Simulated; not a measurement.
# Si_C in SiC (F-43m), charge −2, part 2 of 2

One charge state (−2) of a antisite in SiC (F-43m), run in a cell of 54 host atoms with 1 C taken out and 1 Si put in.

Plane-wave PAW DFT, r2SCAN; relaxation and single points of a defect supercell at fixed charge in a uniform background.

So far: The starting structure; Geometry, r2SCAN.

## (3) Single point

Level of this step: plane-wave PAW DFT, r2SCAN; single point of a charged defect supercell on the structure relaxed with r2SCAN.

This run also reports how far each state near the gap is spread.

The input, qm2.point/input.yaml:

```yaml
crystal:
  checkpoint: "../qm2.relax.run"
  host: checkpoint
total_charge: -2
basis:
  ecutwfc: 500
  xc_grid: 2
hamiltonian:
  xc: r2scan
kpoints:
  mp_grid: { grid: [2, 2, 2], shift: [0.5, 0.5, 0.5] }
scf:
  occupations: { method: fixed }
  max_iter: 100
output:
  forces: true
  eigenvalues: true
  charged_corrections:
    epsilon: 7.01
    static_epsilon: 10.34
    defect_position: [0.416667, 0.416667, 0.416667]
  eigenstates: { localisation: true }
  populations: true
  band_densities: [{ bands: [v1, v1] }, { bands: [c1, c1] }]
  write_density: true
  write_potential: true
  volumetric_format: npy
checkpoint:
  read: "../qm2.relax.run"
  write: "../qm2.point.run"
  compress: false
  write_wavefunctions: false
  write_every: 100000
```

Launch:

```bash
$ dft run input.yaml --threads 4 --pin off --max-ram 7536MiB --backend cpu --events-out ev --progress --plain --runs-dir out
```

Numbers of over 12 decimals in the logs are rounded to 6 here.

What it wrote:

```text
[...]
Warning: at least one further symmetry operation maps every atom of the structure, as the run holds it, onto an atom to within 4.54e-5 (fractional), and is not used: no operation is sought that the atoms, as the run holds them, miss by more than 2.00e-5, [...]
crystal.checkpoint: the structure is that of <dir>, a `relax` run, at its step 7: its result, under r2scan at a charge of -2 e; 54 atoms read, 0 with a starting moment; crystal.structure_sha256 for this input is
[...]
Crystal: 54 atoms, lattice volume = 558.130 Å³
Basis set: ecut = 500 eV, 14163 PW (Γ), exchange–correlation on 144×144×144 points (8 copies of the dense FFT grid, shifted against one another)
Bands: 163, of which v1, the nominal top of the filled ones, is band 109 counted from 1 (108 counted from 0)
Symmetry: 1 space group operations
[...]
k-points: 4 of 8 (time reversal used)
[...]
SCF iter   1: F=—  HF=-24425.096141 eV  |F-HF|=—  |Δ(HF+E_count)|=         —  Δρ=1.29e-6  dr2=9.92e-9  dr2_τ=2.07e-10  ethr=1.44e-11  ⟨swp⟩=3.0  Hψ=1527  notcnv=0
[...]
SCF iter   2: F=-24425.096141 eV  HF=-24425.096141 eV  |F-HF|=3.11e-9  |Δ(HF+E_count)|=   4.57e-9  Δρ=8.53e-7  dr2=4.23e-9  dr2_τ=3.64e-11  ethr=4.55e-12  ⟨swp⟩=7.0  Hψ=3079  notcnv=0
SCF 1 converged in 2 iterations: F = -24425.096141 eV  dr2 = 4.23e-9
[...]
SCF converged after 2 iterations
Free energy (F): -24425.096141 eV
[...]
Internal energy: -24425.096141 eV  (E = F + TS)
E sigma→0 (E₀):  -24425.096141 eV
Fermi energy:    12.084515 eV
[...]
--- Forces (eV/Å), atoms counted from 1 ---
  atom   1  Si    -0.00151285    -0.00162357    -0.00246515
  atom   2  C      0.00048689     0.00029821     0.00021726
  [... 23 atoms left out ...]
  atom  26  C      0.00097025    -0.00118395    -0.00198440
  atom  27  Si     0.00119951     0.00489473     0.00488416
  atom  28  Si    -0.00564318    -0.00566321    -0.00439223
  atom  29  Si    -0.00403363    -0.00453322     0.00101537
  [... 2 atoms left out ...]
  atom  32  C      0.00116730    -0.00142901     0.00012050
  atom  33  Si    -0.00026058     0.00065885    -0.00066686
  [... 6 atoms left out ...]
  atom  40  C      0.00000250    -0.00092019     0.00068399
  [... 3 atoms left out ...]
  atom  44  C     -0.00092544    -0.00246539    -0.00069284
  atom  45  Si     0.00000774     0.00396342    -0.00145132
  atom  46  C     -0.00025160    -0.00029895    -0.00008464
  [... 8 atoms left out ...]
  max |Σ_I F_I| component: 3.19e-3 eV/Å
--- Charged-cell corrections in eV (Makov–Payne, q = -2.000 e, ε = 7.010 of the electrons, 10.340 with the ions) ---
[...]
E_corr1          = +1.441202  (monopole, q²α_M/2εL)
  F Makov-Payne    = n/a  (the rows are of the electrons' constant alone; dft place-levels tells what screens the charge)
[...]
--- Band table (eV) ---
[...]
[... further k-points left out ...]
--- Löwdin populations: 54 sites ---
  site symbol       q [e]
     0     Si      2.9382
     1      C      5.0527
  [... 23 atoms left out ...]
    25      C      5.0478
    26     Si      3.1753
    27     Si      4.2337
    28     Si      3.1707
  [... 2 atoms left out ...]
    31      C      5.0440
    32     Si      3.1707
  [... 6 atoms left out ...]
    39      C      5.0440
  [... 3 atoms left out ...]
    43      C      5.0441
    44     Si      3.1707
    45      C      5.0475
  [... 8 atoms left out ...]
  spilling = 0.011787 (of n_electrons = 218.000000)
--- Band densities, each state counted as filled ---
  window                                       electrons  max residual (eV)  cut levels
  bands: [v1, v1]                               2.000000             1.2e-9           0
  bands: [c1, c1]                               2.000000             2.2e-5           1
```

Wall time 25 s (4 threads of Arm Neoverse V1, shared host); peak memory 2.4 GiB.

States next to the filling edge at the first k-point, on the run's own zero (eigenstates.tsv). The participation number counts the atoms that a state is spread over, of 54; bands count from 0.

| spin | band | energy (eV) | occupation | participation | largest share on | share |
| --- | --- | --- | --- | --- | --- | --- |
| both | 103 | 9.092 | 2.00 | 31.4 | C52 | 0.05 |
| both | 104 | 9.092 | 2.00 | 31.4 | C6 | 0.05 |
| both | 105 | 9.607 | 2.00 | 10.1 | Si28 | 0.23 |
| both | 106 | 10.105 | 2.00 | 10.9 | Si28 | 0.21 |
| both | 107 | 10.105 | 2.00 | 10.9 | Si28 | 0.21 |
| both | 108 | 12.085 | 2.00 | 47.6 | Si27 | 0.05 |
| both | 109 | 12.246 | 0.00 | 49.5 | Si19 | 0.03 |
| both | 110 | 12.247 | 0.00 | 49.5 | Si3 | 0.03 |
| both | 111 | 12.933 | 0.00 | 46.6 | Si27 | 0.04 |
| both | 112 | 13.003 | 0.00 | 48.8 | Si28 | 0.04 |
| both | 113 | 13.003 | 0.00 | 48.8 | Si28 | 0.04 |

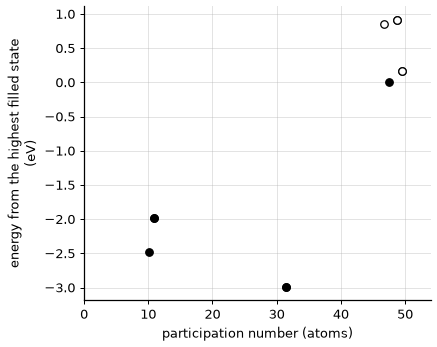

States next to the filling edge at the first k-point: energy against spread. Filled marks are occupied, open marks empty.

Under r2SCAN at the first k-point of a 2×2×2 shifted mesh, the highest filled state is spread over 48 of 54 atoms, and the lowest empty one, 0.16 eV above it, is spread over 49 of 54 atoms.

Valence electrons by atom (Löwdin), nearest atoms first, with the excess over far atoms of the same element, which can also hold differences between inequivalent host sites (the log counts sites from 0):

| atom | distance from the centre (Å) | electrons | excess |
| --- | --- | --- | --- |
| Si28 | 0.01 | 4.234 | 1.304 |
| Si45 | 2.12 | 3.171 | 0.241 |
| Si33 | 2.13 | 3.171 | 0.241 |
| Si29 | 2.13 | 3.171 | 0.241 |
| Si27 | 2.15 | 3.175 | 0.245 |
| C44 | 3.12 | 5.044 | -0.001 |
| C40 | 3.13 | 5.044 | -0.001 |
| C32 | 3.13 | 5.044 | -0.001 |

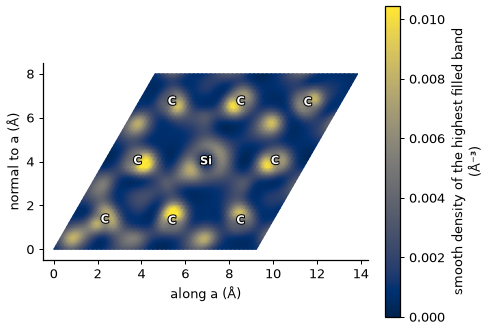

Smooth density of the highest filled band in the ac plane at fractional y = 0.417, through the centre, with atoms of C and Si within 0.45 Å of it.

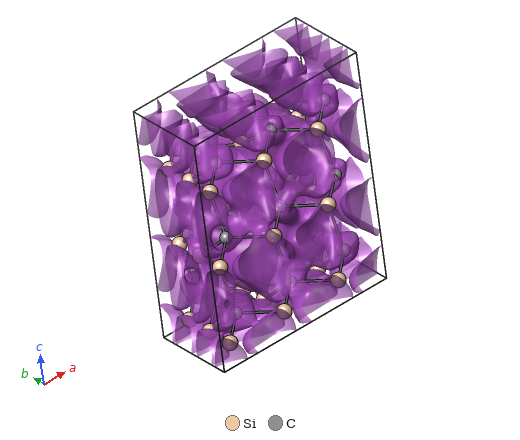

Surface of smooth density of the highest filled band = 0.0036 Å⁻³, which holds about 70 % of the integral of its size.

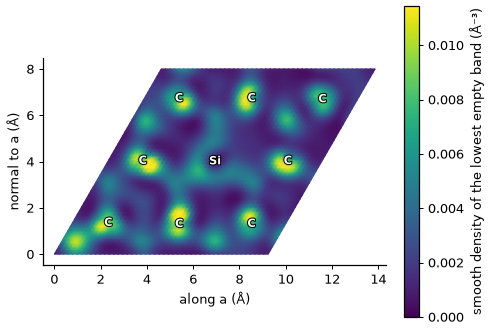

Smooth density of the lowest empty band in the ac plane at fractional y = 0.417, through the centre, with atoms of C and Si within 0.45 Å of it.

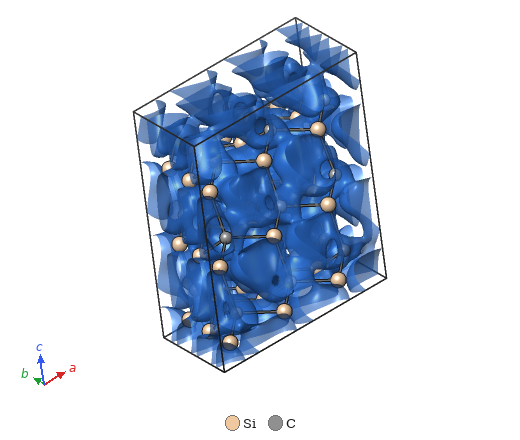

Surface of smooth density of the lowest empty band = 0.0035 Å⁻³, which holds about 70 % of the integral of its size.

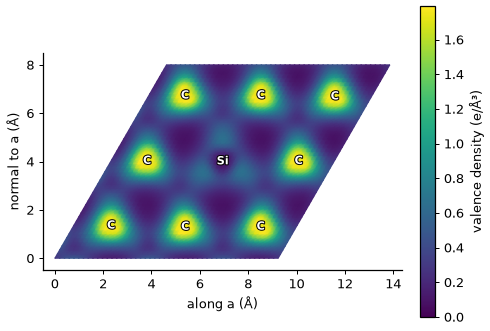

Valence density in the ac plane at fractional y = 0.417, through the centre, with atoms of C and Si within 0.45 Å of it. It is the smooth field of the valence electrons, not physical close to the nuclei.

From the caveats of place-levels on the r2SCAN run of this state at a 2×2×2 shifted mesh, each cut to its opening words:

- charge −2: it parts from the run at its places by a charge that spreads by about 3 Å along one vector (1.3 Å or more is wide), by its potential at epsilon 7.01, taken for [...]
- charge −2: a band-filling correction moves a carrier to the host's band edge, which changes its energy by -1.656 eV
- charge −2: its alignment with the host at atomic sites is doubtful: the mean over the far sites moves by +0.0967 eV from their farther parts to their nearer, more than [...]

## (4) Summary of results

| Quantity | Value |
| --- | --- |
| charge | −2 |
| total moment | none, the run has no spin polarisation |
| energy gained in the first finished relaxation of this state as set up | 5.65 eV, from the randomly displaced start |
| largest displacement from the ideal sites | 0.26 Å |
| neighbours of Si28 | Si 2.13, Si 2.13, Si 2.13, Si 2.14, C 3.12, C 3.12, C 3.12, C 3.13, C 3.13, C 3.13, C 3.13, C 3.13, C 3.13, C 3.14 Å |
| move of Si28 off its site | 0.01 Å |
| highest filled state at the first k-point | spread over 48 of 54 atoms |
| lowest empty state at the first k-point | 0.16 eV above it, spread over 49 of 54 atoms |

In words: At charge −2 the cell relaxes by 5.65 eV from its start (a figure that depends in part on that start) in its first finished relaxation; after the last one (r2SCAN) atoms stand up to 0.26 Å from the ideal sites; at the first k-point the highest filled state is spread over 48 of 54 atoms and the lowest empty one lies 0.16 eV above it. place-levels (r2SCAN) holds charge −2 at 0 μB (lowest) and 2 μB (0.81 eV over the lowest), and puts (−1/−2) at 1.75 eV (with band filling) (no change of the lowest state) above the valence top, with a gap of 1.71 eV. The energy fell by 5.645 eV from the randomly displaced start; against the sites as typed, Si27 ends farthest off, by 0.26 Å, once the mean shift is taken out. Against a neutral run at the same places, place-levels reads the difference in charge as wide (3.01 Å where it is widest against the cell, wide from 1.31 Å); the carrier so read can be that of either run. Under r2SCAN at a 2×2×2 shifted mesh, the place-levels run that reads this state adds a band-filling term of -1.66 eV, which it does where it finds carriers beyond a band edge of the host. What this leaves open: r2SCAN makes the gap too small and tends to spread out bound carriers.

[Logs are printed without paths, hosts, clocks, repeated set-up lines and the standing remarks that a program may print on its own settings, such as how far it seeks lower states.]

[Hosts, paths, dates, database ids (printed as entryN), source tags and the programs' standing remarks are cut or masked in the printed files.]

[A defect's name tells the site on which it was built; relaxed atoms can leave that site.]

[For some hosts the program warned that the k-mesh of the response run may be too coarse for force constants and the static dielectric constant; such warnings are not shown here.]
